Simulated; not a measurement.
# Capture of a hole: V_O in SiO₂

An O vacancy (V_O) in SiO₂ (P3₂21), in a supercell of 72 atoms. It takes up a hole and goes from charge 0 to +1, without light: the energy goes into the lattice (PBE curves).

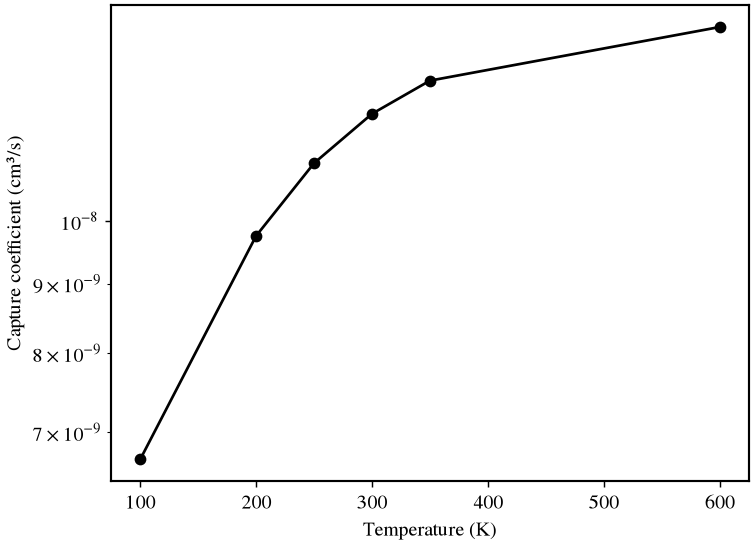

At 300 K the coefficient is 1.2 × 10⁻⁸ cm³/s. With 1 × 10¹⁵ such defects per cm³ a free hole would last about 8.3 × 10⁻⁸ s if nothing else caught it; capture with light isn't counted. From 100 to 600 K it changes by a factor of 2.1, upwards, as is usual for capture by vibrations. Only one effective coordinate of the defect is counted, no long-range polar vibration of the host. In PBE each capture sets 0.41 eV free, which goes into vibrations; as the gap is too small there, the true figure may well be larger. Such rates depend exponentially on the curves, so errors of a power of ten or more are common, and a semilocal functional misplaces the level.

Unless a measurement is named, the values are calculated.

Measured cost of this study's runs, whether or not they are used above, all on 4 threads of Arm Neoverse V1, shared host:

| run | level | formula | atoms | charge | k-mesh | cutoff | runs | wall time |
| --- | --- | --- | --- | --- | --- | --- | --- | --- |
| relaxation of atoms | PBE | Si24O47 | 71 | 0 | 1×1×1 | 420 eV | 1 | 46 s |
| relaxation of atoms | PBE, spin-polarised | Si24O47 | 71 | +1 | 1×1×1 | 420 eV | 1 | 1.8 min |
| relaxation of atoms | PBE | Si24O47 | 71 | +2 | 1×1×1 | 420 eV | 1 | 2 min |
| relaxation of atoms | PBE | SiO2 | 18 | 0 | 2×2×1 | 420 eV | 1 | 1.4 s |
| SCF, from a saved state | PBE | Si24O47 | 71 | 0 | 1×1×1 | 420 eV | 8 | 3.9 to 9.4 s each |
| SCF and fields at the nuclei, from a saved state | PBE, spin-polarised | Si24O47 | 71 | +1 | 1×1×1 | 420 eV | 1 | 15 s |
| SCF, from a saved state | PBE | Si24O47 | 71 | +2 | 1×1×1 | 420 eV | 1 | 5.4 s |
| SCF | PBE | SiO2 | 18 | 0 | 2×2×1 | 420 eV | 1 | 1 s |
| SCF and bands | PBE | SiO2 | 9 | 0 | 7×7×5 | 420 eV | 2 | 14 to 16 s each |
| SCF, from a saved state | PBE, spin-polarised | Si24O47 | 71 | +1 | 1×1×1 | 420 eV | 5 | 8.1 to 31 s each |
| SCF | PBE | Si24O47 | 71 | 0 | 1×1×1 | 820 eV | 1 | 31 s |
| SCF, from a saved state | PBE | Si24O47 | 71 | 0 | 1×1×1 | 820 eV | 4 | 28 to 30 s each |
| SCF and states at listed k-points, from a saved state | PBE | SiO2 | 9 | 0 | 7×7×5 | 420 eV | 1 | 2.9 s |
| capture-carriers (post-processing) | PBE | Si24O47 | 71 | +1 | – | – | 1 | 0.24 s |

Each time is that of one step. Some steps read the files of earlier runs, which need not all be listed here.
